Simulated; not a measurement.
# Cs₂S: crystal structure

Cs₂S (space group Pnma, No. 62), a = 8.505 Å, b = 5.287 Å and c = 10.283 Å. The picture shows the structure after relaxing cell and atoms with PBEsol.

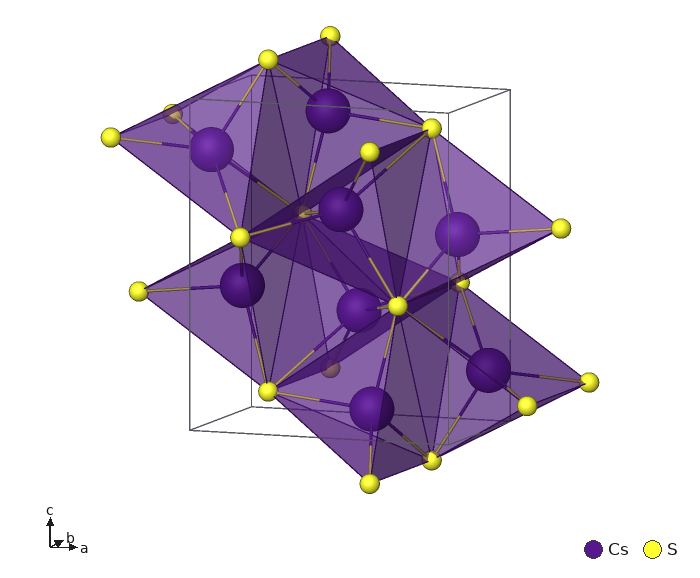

The Cs atoms sit inside the shaded polyhedra. The frame is the conventional cell. Atoms beyond the cell are drawn where they complete the neighbours of those inside.

Of the 8 Cs atoms in the cell, 4 have five S neighbours, three at 3.44–3.55 Å and two at 3.99 Å, at the corners of a distorted square pyramid. The other 4 have four S neighbours, 3.35–3.42 Å away, at the corners of a distorted tetrahedron. Each S is bound to nine Cs. The bonds link all atoms into one three-dimensional net.

With 4 formula units in a cell of 462.3 Å³ the density is 4.28 g/cm³. The run says nothing on whether this crystal structure is the stable one.

The run (cell relaxation, PBEsol, Cs2S, 12 atoms, k-mesh 4×5×3, cutoff 420 eV) took 35 s on 4 threads of Arm Neoverse V2, shared host.
